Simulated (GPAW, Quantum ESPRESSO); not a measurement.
**Near-edge structure at the Ag L₃ edge of AgI (F-43m)**

What does one-electron theory with a core hole give for the Ag L₃ edge of AgI (F-43m)?

Main program and level: GPAW 26.7.0; X-ray absorption from dipole matrix elements to empty bands, plane-wave PAW PBE.

The database entry behind the starting cell differs from later determinations by our own check (about 0.3 % short), so it need not match the best structure at ambient conditions.

### 1. The structure

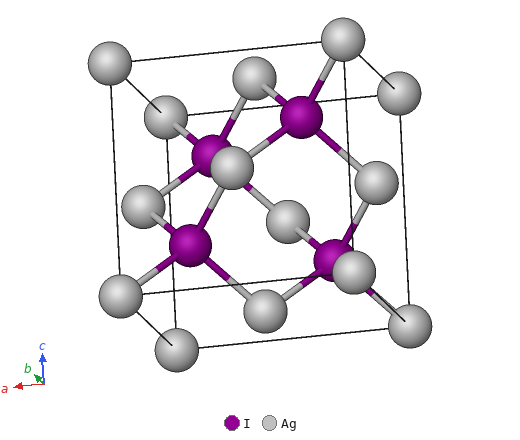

The cell as given, from a free direction (iodine purple, silver light grey). This picture shows the conventional cell, with its axes. Bonds to atoms that aren't drawn are left out. Some periodic images of atoms are drawn too.

As a file:

```cif
data_structure
_symmetry_space_group_name_H-M 'P 1'
_symmetry_Int_Tables_number 1
_cell_length_a 4.5771
_cell_length_b 4.5771
_cell_length_c 4.5771
_cell_angle_alpha 60.000
_cell_angle_beta 60.000
_cell_angle_gamma 60.000
_cell_volume 67.80
loop_
_atom_site_label
_atom_site_type_symbol
_atom_site_fract_x
_atom_site_fract_y
_atom_site_fract_z
_atom_site_occupancy
I1 I 0.75000 0.75000 0.75000 1
Ag2 Ag 0.00000 0.00000 0.00000 1
```

### 2. The field without a hole

A plain self-consistent run shows whether there is a gap, which decides the set-up of the core-hole run.

scf.py reads:

```python
import numpy as np
from ase import Atoms
from ase.parallel import parprint, paropen
from gpaw import GPAW, PW, FermiDirac, Mixer, MixerDif, setup_paths
from gpaw.test import gen
setup_paths.insert(0, '.')
gen('Ag', name='nch2p', xcname='PBE', corehole=(2, 1, 0), write_xml=True)
from gpaw.mpi import world
world.barrier()

atoms = Atoms('IAg',
    cell=[[0, 3.2365, 3.2365],
     [3.2365, 0, 3.2365],
     [3.2365, 3.2365, 0]],
    scaled_positions=[[0.75, 0.75, 0.75],
     [0, 0, 0]],
    pbc=True)
atoms.calc = calc = GPAW(legacy_gpaw=True, mode=PW(500, force_complex_dtype=True), xc='PBE', setups={1: 'nch2p'},
    kpts={'size': (7, 7, 7), 'gamma': True}, occupations=FermiDirac(0.05),
    charge=0, mixer=Mixer(0.1, 5, 50), maxiter=150,
    convergence={'density': 0.0001, 'eigenstates': 1e-6}, txt='scf.txt')
energy = atoms.get_potential_energy() + calc.get_reference_energy()
ef = calc.get_fermi_level()
out = dict(energy=energy, fermi=ef, forces=atoms.get_forces().tolist())
parprint(f'all-electron energy {energy:.4f} eV, Fermi level {ef:.4f} eV')
ev = np.array([[calc.get_eigenvalues(k, s) for k in range(len(calc.get_ibz_k_points()))] for s in range(calc.get_number_of_spins())])
out['homo'], out['lumo'], out['counts'] = ev[ev < ef].max(), ev[ev > ef].min(), sorted(set((ev < ef).sum((0, 2)).tolist()))
out['filled'] = (ev[:, 0] < ef).sum(1).tolist()
import json
with paropen('out.json', 'w') as f:
    json.dump(out, f)
```

Launch:

```bash
$ OMP_NUM_THREADS=1 mpirun -n 4 gpaw python scf.py
```

Numbers of over 12 decimals in the logs are rounded to 6 here.

Log:

```text
Input parameters:
  convergence: {density: 0.0001,
                eigenstates: 1e-06}
  kpts: {gamma: True,
         size: (7, 7, 7)}
  maxiter: 150
  mixer: {backend: pulay,
          beta: 0.1,
          method: separate,
          nmaxold: 5,
          weight: 50}
  mode: {ecut: 500.0,
         force_complex_dtype: True,
         name: pw}
  occupations: {fixmagmom: False,
                name: fermi-dirac,
                width: 0.05}
  setups: {1: nch2p}
  xc: PBE

Initialize ...

[... PAW data sets ...]

Reference energy: -338138.623317  # eV

Spin-paired calculation

[... convergence settings ...]
Symmetries present (total): 24
  [... symmetry matrices ...]

343 k-points: 7 x 7 x 7 Monkhorst-Pack grid
20 k-points in the irreducible part of the Brillouin zone
       k-points in crystal coordinates                weights
   0:     0.00000000    0.00000000    0.00000000          1/343
   1:     0.14285714    0.14285714    0.00000000          6/343
   2:     0.14285714    0.14285714    0.14285714          8/343
   3:     0.28571429    0.14285714    0.14285714         12/343
   4:     0.28571429    0.28571429    0.00000000          6/343
   5:     0.28571429    0.28571429    0.14285714         24/343
   6:     0.28571429    0.28571429    0.28571429          8/343
   7:     0.42857143   -0.28571429   -0.28571429         12/343
   8:     0.42857143    0.28571429   -0.42857143         48/343
   9:     0.42857143    0.28571429   -0.28571429         24/343
          ...
  19:     0.42857143    0.42857143    0.42857143          8/343

Wave functions: Plane wave expansion
  Cutoff energy: 500.000 eV
  Number of coefficients (min, max): 1712, 1759
  Pulay-stress correction: 0.000000 eV/Ang^3 (de/decut=0.000000)
  Using FFTW library
  Wavefunction extrapolation:
    Improved wavefunction reuse through dual PAW basis

Occupation numbers: Fermi-Dirac:
  width: 0.0500  # eV

Eigensolver
   Davidson(niter=2)

Densities:
  Coarse grid: 24*24*24 grid
  Fine grid: 48*48*48 grid
  Total Charge: 0.000000

Density mixing:
  Method: separate
  Backend: pulay
  Linear mixing parameter: 0.1
  old densities: 5
  Width of damping distribution: 1.1
  Damping of long wavelength oscillations: 50

[... Hamiltonian set-up ...]
Number of atoms: 2
Number of atomic orbitals: 16
Number of bands in calculation: 16
Number of valence electrons: 24
Bands to converge: occupied

... initialized

Initializing position-dependent things.

Density initialized from atomic densities
Creating initial wave functions:
  16 bands from LCAO basis set

                      I

       Ag

Atomic positions and initial magnetic moments

Positions:
   0 I      4.854750    4.854750    4.854750    ( 0.0000,  0.0000,  0.0000)
   1 Ag     0.000000    0.000000    0.000000    ( 0.0000,  0.0000,  0.0000)

Unit cell:
           periodic     x           y           z      points  spacing
  1. axis:    yes    0.000000    3.236500    3.236500    24     0.1557
  2. axis:    yes    3.236500    0.000000    3.236500    24     0.1557
  3. axis:    yes    3.236500    3.236500    0.000000    24     0.1557

  Lengths:   4.577102   4.577102   4.577102
  Angles:   60.000000  60.000000  60.000000

Effective grid spacing dv^(1/3) = 0.1699

iter:   1    -4.914480
iter:   2    -4.884307   -2.01  -1.70
iter:   3    -4.849563   -2.01  -1.74
iter:   4    -4.846424   -3.36  -1.95
iter:   5    -4.863512   -2.55  -1.93
iter:   6    -4.847663   -2.99  -2.40
iter:   7    -4.848895   -3.15  -2.90
iter:   8    -4.847096c  -3.97  -2.90
iter:   9    -4.847115c  -4.52  -3.51
iter:  10    -4.847121c  -4.89  -3.55
iter:  11    -4.847085c  -5.31  -3.71
iter:  12    -4.847085c  -6.76c -4.61c

Converged after 12 iterations.

Dipole moment: (4.805940, 4.805940, 4.805940) |e|*Ang

Energy contributions relative to reference atoms: (reference = -338138.623317)

Kinetic:        +10.296225
Potential:      -10.086936
External:        +0.000000
XC:              -5.134816
Entropy (-ST):   -0.000000
Local:           +0.078442
SIC:             +0.000000
--------------------------
Free energy:     -4.847085
Extrapolated:    -4.847085

Showing only first 2 kpts
 Kpt  Band  Eigenvalues  Occupancy
  0    10      3.15647    2.00000
  0    11      3.15647    2.00000
  0    12      4.49347    0.00001
  0    13      8.89502    0.00000

  1    10      2.78493    2.00000
  1    11      2.78493    2.00000
  1    12      5.54206    0.00000
  1    13      8.16225    0.00000

Fermi level: 3.85989

Gap: 1.337 eV
Transition (v -> c):
  (s=0, k=0, n=11, [0.00, 0.00, 0.00]) -> (s=0, k=0, n=12, [0.00, 0.00, 0.00])
No difference between direct/indirect transitions

Forces in eV/Ang:
  0 I    -0.00000    0.00000    0.00000
  1 Ag   -0.00000   -0.00000    0.00000
Scalar-relativistic atomic PBE calculation for Ag (Silver, Z=47)
Core hole in 2p state (2p occupation: 6.0)
750 radial gridpoints.
|------------------------------------------------|
|------------------------------------------------|
[... the atom generator's iteration count ...]

Energy contributions:
-------------------------
Kinetic:    +5516.585428
XC:          -149.054870
Potential: -10681.402756
-------------------------
Total:      -5313.872198

state      eigenvalue         ekin         rmax
-----------------------------------------------
1s^2.0 :  -929.931437  1181.756001        0.020
2s^2.0 :  -136.960318   243.408715        0.114
2p^6.0 :  -122.941722   232.206907        0.091
3s^2.0 :   -25.108716    67.610154        0.333
3p^6.0 :   -20.489345    62.715017        0.326
3d^10.0:   -13.174509    56.521016        0.274
4s^2.0 :    -3.489907    16.935971        0.823
4p^6.0 :    -2.152673    14.016611        0.877
4d^10.0:    -0.273619     7.693381        1.036
5s^1.0 :    -0.161719     1.388560        2.503
5p^0.0 :    -0.027117     0.431615        3.860
-----------------------------------------------
(units: Bohr and Hartree)

Generating PAW setup
Kinetic energy of the core from tauc = 5489.147069118633
Cutoffs:
rc(s)=2.430
rc(p)=2.510
rc(d)=2.230
rc(vbar)=2.460
rc(comp)=2.370
rc(nct)=2.510

Kinetic energy of the core states: 5354.163393
Charge: 0.0
Core electrons: 30.0
Valence electrons: 17.0
Pseudo-core charge: 0.068819
Shape function alpha=1.780
Pseudo-electron charge 6.150560
state    eigenvalue         norm
--------------------------------
5s(1) :    -0.161719     1.050490
*s    :     0.838281
4p(6) :    -2.152673     0.097467
5p(0) :    -0.027117     1.000444
4d(10):    -0.273619     0.444645
*d    :     0.726381
--------------------------------

Diagonalizing with gridspacing h=0.050

state   all-electron     PAW
-------------------------------
5s:      -0.161719    -0.161848
4p:      -2.152673    -2.153187
4d:      -0.273619    -0.274436
*f:                    0.069174
-------------------------------
all-electron energy -338143.4704 eV, Fermi level 3.8599 eV
```

Run time: 5.8 s. Hardware: 4 MPI ranks of Arm Neoverse V2, shared host; peak memory 0.18 GiB.

The mesh shows a gap of 1.34 eV, so the hole is first treated in a charged cell, without the excited electron.

### 3. Spectrum without a core hole, Ag atom 2

This cheap baseline ignores the attraction of the hole: it shows the absorber's empty states as they are in the ground state. The data set with a hole of occupation 0 only carries the core orbital.

The absorber has 4 I at 2.80 Å (tetrahedral, site symmetry -43m).

xas.py reads:

```python
import numpy as np
from ase import Atoms
from ase.parallel import parprint, paropen
from gpaw import GPAW, PW, FermiDirac, Mixer, MixerDif, setup_paths
from gpaw.test import gen
setup_paths.insert(0, '.')
gen('Ag', name='nch2p', xcname='PBE', corehole=(2, 1, 0), write_xml=True)
from gpaw.mpi import world
world.barrier()

atoms = Atoms('IAg',
    cell=[[0, 3.2365, 3.2365],
     [3.2365, 0, 3.2365],
     [3.2365, 3.2365, 0]],
    scaled_positions=[[0.75, 0.75, 0.75],
     [0, 0, 0]],
    pbc=True)
atoms.calc = calc = GPAW(legacy_gpaw=True, mode=PW(500, force_complex_dtype=True), xc='PBE', setups={1: 'nch2p'},
    kpts={'size': (7, 7, 7), 'gamma': True}, occupations=FermiDirac(0.02),
    charge=0, mixer=Mixer(0.1, 5, 50), maxiter=150,
    convergence={'density': 0.0001, 'eigenstates': 1e-6}, txt='scf.txt')
energy = atoms.get_potential_energy() + calc.get_reference_energy()
ef = calc.get_fermi_level()
out = dict(energy=energy, fermi=ef, forces=atoms.get_forces().tolist())
parprint(f'all-electron energy {energy:.4f} eV, Fermi level {ef:.4f} eV')
ev = np.array([[calc.get_eigenvalues(k, s) for k in range(len(calc.get_ibz_k_points()))] for s in range(calc.get_number_of_spins())])
out['homo'], out['lumo'], out['counts'] = ev[ev < ef].max(), ev[ev > ef].min(), sorted(set((ev < ef).sum((0, 2)).tolist()))
out['filled'] = (ev[:, 0] < ef).sum(1).tolist()

from ase.units import Ha
from gpaw.xas import dipole_matrix_elements
nb = int(calc.get_number_of_electrons() / 2) + 44
top, nb = nb, nb + 8 + nb // 12
nscf = calc.fixed_density(kpts={'size': (6, 6, 6), 'gamma': True}, nbands=nb,
    convergence={'bands': top, 'eigenstates': 1e-5}, maxiter=60, txt='nscf.txt')
cell = atoms.cell.array
ops = [cell.T @ U.T @ np.linalg.inv(cell.T) for U in nscf.wfs.kd.symmetry.op_scc]
filled = [12]  # bands filled in the ground state, by spin
E = np.arange(-25, 34, 0.1)
fwhm = np.interp(E, [4, 25], [2.4, 3.5])
Y, X, zero, highest = 0, 0, 1e9, 1e9
for spin in range(nscf.get_number_of_spins()):
    wfs = nscf.wfs
    A = dipole_matrix_elements(wfs.setups[1])
    eps = np.zeros((wfs.kd.nibzkpts, nb))
    d = np.zeros((3, A.shape[1], wfs.kd.nibzkpts, nb), complex)
    for kpt in wfs.kpt_u:
        if kpt.s == spin and 1 in kpt.P_ani:
            eps[kpt.k] = kpt.eps_n * Ha
            d[:, :, kpt.k] = (kpt.weight * wfs.nspins / 2) ** 0.5 * np.inner(A, kpt.P_ani[1])
    world.sum(eps)
    world.sum(d)
    T = np.einsum('amkn,bmkn->abkn', d, d.conj()).real
    T = sum(np.einsum('ai,ijkn,bj->abkn', R, T, R) for R in ops) / len(ops)
    empty = np.ones_like(eps, bool) & (np.arange(nb) >= filled[spin])
    zero, highest = min(zero, eps[empty].min()), min(highest, eps[:, top - 1].min())
    lines = [(eps, T, empty)] if spin == 0 else lines + [(eps, T, empty)]
for eps, T, empty in lines:
    f = np.einsum('aakn->akn', T).reshape(3, -1)
    x = eps.ravel() - zero
    w = np.interp(x, E, fwhm) / 2.35482
    g = np.exp(-0.5 * ((E[:, None] - x) / w) ** 2) / (w * (2 * np.pi) ** 0.5)
    Y = Y + (f * empty.ravel()) @ g.T
    X = X + (f * ~empty.ravel()) @ g.T
out.update(E=E.round(2).tolist(), xas=Y.tolist(), xes=X.tolist(), zero=zero, valid=highest - zero, nk=len(eps), nb=nb)
for i in range(0, len(E), 10):
    parprint(f'{E[i]:7.2f}', *(f'{v:10.3e}' for v in Y[:, i]))
import json
with paropen('out.json', 'w') as f:
    json.dump(out, f)
```

Launch:

```bash
$ OMP_NUM_THREADS=1 mpirun -n 4 gpaw python xas.py
```

Log:

```text
Input parameters:
  convergence: {density: 0.0001,
                eigenstates: 1e-06}
  kpts: {gamma: True,
         size: (7, 7, 7)}
  maxiter: 150
  mixer: {backend: pulay,
          beta: 0.1,
          method: separate,
          nmaxold: 5,
          weight: 50}
  mode: {ecut: 500.0,
         force_complex_dtype: True,
         name: pw}
  occupations: {fixmagmom: False,
                name: fermi-dirac,
[...]
*d    :     0.726381
--------------------------------

Diagonalizing with gridspacing h=0.050

state   all-electron     PAW
-------------------------------
5s:      -0.161719    -0.161848
4p:      -2.152673    -2.153187
4d:      -0.273619    -0.274436
*f:                    0.069174
-------------------------------
all-electron energy -338143.4704 eV, Fermi level 3.8989 eV
[...]
32.00  4.153e-06  4.153e-06  4.153e-06
  33.00  4.115e-06  4.115e-06  4.115e-06
[key lines of the parts left out:]
Converged after 12 iterations.
Dipole moment: (4.805940, 4.805940, 4.805940) |e|*Ang
Free energy:     -4.847085
Fermi level: 3.89889
```

The job ended after 10 s (4 MPI ranks; peak memory 0.21 GiB).

The Ag L₃ spectrum, Ag atom 2, no core hole (energy from the lowest empty level; intensity scaled to a mean of 1 over the first 20 eV):

```csv
E (eV),intensity
-2.0,0.00
-0.5,0.02
1.0,0.19
2.5,0.66
4.0,0.89
5.5,0.92
7.0,0.98
8.5,1.07
10.0,1.15
11.5,1.09
13.0,1.07
14.5,1.14
16.0,1.20
17.5,1.33
19.0,1.38
20.5,1.38
22.0,1.41
23.5,1.32
25.0,1.18
26.5,1.22
28.0,1.24
29.5,1.17
31.0,1.22
```

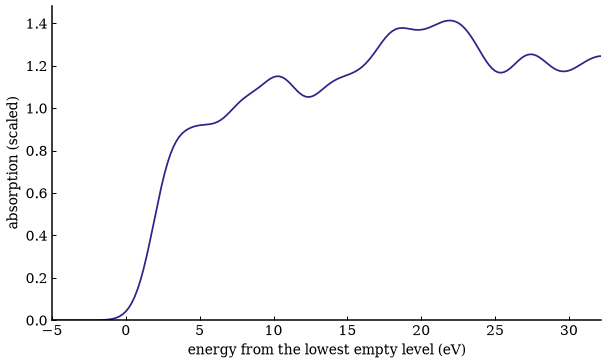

The Ag L₃ edge, Ag atom 2, no core hole: main maxima at 10.2, 22.0 and 27.4 eV.

Main maxima below 30 eV (height): 10.2 eV (1.15), 22.0 eV (1.41) and 27.4 eV (1.25). At an L edge the dipole rule selects empty d and s states; the absorber's d shell is nominally full, so the onset shows only d character mixed into the empty bands.

The same matrix elements for filled bands give the Ag L₃ emission of Ag atom 2 (ground-state approximation; energy from the lowest empty level, largest value 1):

```csv
E (eV),emission
-24.0,0.00
-22.5,0.00
-21.0,0.00
-19.5,0.00
-18.0,0.00
-16.5,0.00
-15.0,0.00
-13.5,0.00
-12.0,0.00
-10.5,0.00
-9.0,0.00
-7.5,0.06
-6.0,0.51
-4.5,1.00
-3.0,0.59
-1.5,0.18
0.0,0.02
1.5,0.00
3.0,0.00
```

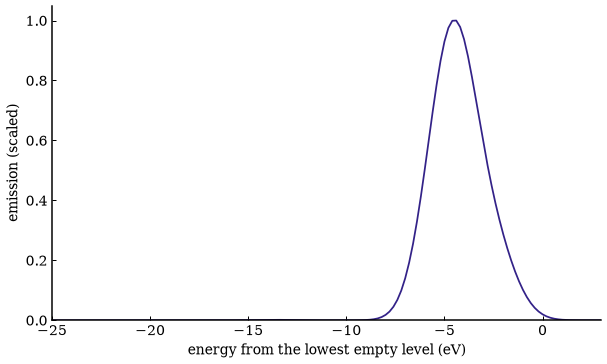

X-ray emission from the filled bands.

Emission maxima: -4.4 eV (1.00).

### 4. Supercell without a hole, the energy reference

The photon energy needs a difference of total energies, so the cell and mesh of the coming hole run are first run without a hole.

scf.py: that of step 2 with these lines changed.

```diff
@@ -10,11 +10,17 @@
 
-atoms = Atoms('IAg',
-    cell=[[0, 3.2365, 3.2365],
-     [3.2365, 0, 3.2365],
-     [3.2365, 3.2365, 0]],
+atoms = Atoms('I4Ag4',
+    cell=[[0, 0, 6.473],
+     [6.473, 0, 0],
+     [0, 6.473, 0]],
     scaled_positions=[[0.75, 0.75, 0.75],
-     [0, 0, 0]],
+     [0.75, 0.25, 0.25],
+     [0.25, 0.25, 0.75],
+     [0.25, 0.75, 0.25],
+     [0, 0, 0],
+     [0, 0.5, 0.5],
+     [0.5, 0.5, 0],
+     [0.5, 0, 0.5]],
     pbc=True)
-atoms.calc = calc = GPAW(legacy_gpaw=True, mode=PW(500, force_complex_dtype=True), xc='PBE', setups={1: 'nch2p'},
-    kpts={'size': (7, 7, 7), 'gamma': True}, occupations=FermiDirac(0.05),
+atoms.calc = calc = GPAW(legacy_gpaw=True, mode=PW(500, force_complex_dtype=True), xc='PBE', setups={4: 'nch2p'},
+    kpts={'size': (3, 3, 3), 'gamma': True}, occupations=FermiDirac(0.02),
     charge=0, mixer=Mixer(0.1, 5, 50), maxiter=150,
```

Launch:

```bash
$ OMP_NUM_THREADS=1 mpirun -n 4 gpaw python scf.py
```

Log:

```text
Input parameters:
  convergence: {density: 0.0001,
                eigenstates: 1e-06}
  kpts: {gamma: True,
         size: (3, 3, 3)}
  maxiter: 150
  mixer: {backend: pulay,
          beta: 0.1,
          method: separate,
          nmaxold: 5,
          weight: 50}
  mode: {ecut: 500.0,
         force_complex_dtype: True,
         name: pw}
  occupations: {fixmagmom: False,
                name: fermi-dirac,
[...]
*s    :     0.838281
4p(6) :    -2.152673     0.097467
5p(0) :    -0.027117     1.000444
4d(10):    -0.273619     0.444645
*d    :     0.726381
--------------------------------

Diagonalizing with gridspacing h=0.050

state   all-electron     PAW
-------------------------------
5s:      -0.161719    -0.161848
4p:      -2.152673    -2.153187
4d:      -0.273619    -0.274436
*f:                    0.069174
-------------------------------
all-electron energy -1352573.8767 eV, Fermi level 3.8989 eV
[key lines of the parts left out:]
Converged after 13 iterations.
Dipole moment: (0.000000, 0.000000, 0.000000) |e|*Ang
Free energy:    -19.387287
Fermi level: 3.89893
```

Elapsed: 13 s, on 4 MPI ranks; peak memory 0.28 GiB.

Reference energy: -1352573.877 eV with the cores included.

[end of part 1 of 2]

[Banner, clock and machine lines of the logs are left out without a mark of their own.]

[Logs are printed without paths, hosts, clocks, repeated set-up lines and the standing remarks that a program may print on its own settings, such as how far it seeks lower states.]

[Hosts, paths, dates, database ids (printed as entryN), source tags and the programs' standing remarks are cut or masked in the printed files.]

[Lists of maxima count a maximum above −3 eV only where it reaches 4 % of the highest in the window and stands out from its surroundings by 2 % of it (1.5 % where it reaches 55 %); shoulders and weaker maxima are passed over, and of the rest the first, up to two pre-edge ones and the few strongest are named.]

[This study's Quantum ESPRESSO runs used version 7.5.]
